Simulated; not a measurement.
C2H7FSi2: single-point calculation

- system: C2H7FSi2
- method: RKS PBE0-d3bjatm/def2-TZVPD

Some settings of this run were made unusual or wrong on purpose. The geometry comes from this level: PBE0-D4/def2-TZVP.

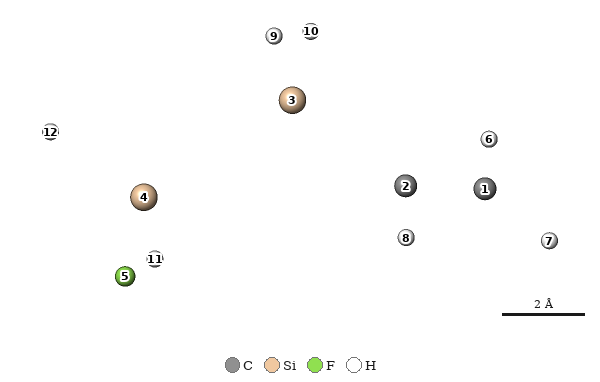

*The structure (ball-and-stick view, seen on its broad side; atoms are numbered from 1 in the order of the input). Sticks are drawn by distance; a stretched bond gets none, so the picture shows separate pieces.*

## What the run reported

```json
{"quantity": "outcome", "value": "converged"}
{"quantity": "total energy", "value": "−20609.5059 eV"}
{"quantity": "mean-field energy", "value": "−20609.3101 eV"}
{"quantity": "dispersion energy", "value": "−0.1957 eV"}
{"quantity": "SCF solution under orbital rotations", "value": "stable"}
{"quantity": "hardware", "value": "4 threads of Arm Neoverse V1, 23 GiB of memory available, shared host"}
{"quantity": "wall time", "value": "42 s (CPU time 2.6 min)"}
{"quantity": "peak memory", "value": "0.85 GiB"}
```

## What went wrong

The input was spoiled on purpose: the coordinates are scaled as if typed in the wrong unit. The program still converged, but the numbers can't be taken as results for the intended system.

## Input
```yaml
crystal:
  periodic: [false, false, false]
  atoms:
    - {symbol: C, position_ang: [-3.388085, 2.522782, 1.339637]}
    - {symbol: C, position_ang: [-1.208871, 2.310202, 0.104498]}
    - {symbol: Si, position_ang: [1.394747, 0.178331, 1.121125]}
    - {symbol: Si, position_ang: [1.992223, -3.079718, -1.827720]}
    - {symbol: F, position_ang: [2.580682, -1.867593, -4.554631]}
    - {symbol: H, position_ang: [-3.759228, 1.480187, 3.068699]}
    - {symbol: H, position_ang: [-4.896771, 3.750490, 0.682705]}
    - {symbol: H, position_ang: [-0.954474, 3.405427, -1.618898]}
    - {symbol: H, position_ang: [3.812276, 1.594624, 1.397854]}
    - {symbol: H, position_ang: [0.729379, -0.992048, 3.594817]}
    - {symbol: H, position_ang: [-0.313662, -4.665065, -2.089733]}
    - {symbol: H, position_ang: [4.157293, -4.741746, -1.153914]}
basis:
  gaussian: {orbitals: def2-TZVPD}
hamiltonian: {xc: {name: PBE0}, dispersion: d3bjatm}
```

Launch command:
```bash
dft run in.yaml --threads 4 --pin off --events-out ev --progress --plain --max-ram 10444MiB
```

## Log
```
Functional definition: PBE0
  name "PBE0"
  cite "Adamo & Barone, J. Chem. Phys. 110, 6158 (1999) doi:10.1063/1.478522"
  cite "Perdew, Burke & Ernzerhof, Phys. Rev. Lett. 77, 3865 (1996) doi:10.1103/PhysRevLett.77.3865"
  parent pbe
  parameter a = 0.25
  parameter kappa = 0.804
  parameter beta = 0.06672455060314922
  exchange = (1 - a)*pbe_x(kappa = kappa, mu = beta*pi^2/3) + a*exact_x
  correlation = pbe_c(beta = beta)
1494 factors; their error is unknown
mean field evaluation 1: about -20592.7451 eV, gradient 6.3e1 eV
mean field evaluation 2: about -19914.9177 eV, gradient 2.7e2 eV
mean field evaluation 4: about -20551.5585 eV, gradient 6.5e1 eV
mean field evaluation 8: about -20608.8680 eV, gradient 8.2e0 eV
mean field evaluation 16: about -20609.2871 eV, gradient 2.3e-4 eV
mean field evaluation 32: about -20609.1687 eV, gradient 1.3e0 eV
mean field evaluation 64: about -20606.8656 eV, gradient 1.0e1 eV
mean field evaluation 96: about -20609.2628 eV, gradient 9.3e-1 eV
mean field evaluation 128: about -20601.4586 eV, gradient 5.4e1 eV
mean field evaluation 160: about -20606.5099 eV, gradient 7.6e0 eV
mean field -20609.31007039 eV, -757.3781755949 hartree, gradient 1.1e-5 eV, S^2 0.000000; 20 other end points of the search recorded, 0 dependent functions left out
reference -20609.31013784 eV, -757.3781780734 hartree; 28, 28 occupied and 235, 235 virtual orbitals, 1494 factors
Total energy: -20609.50585863 eV, -757.3853706800 hartree
```
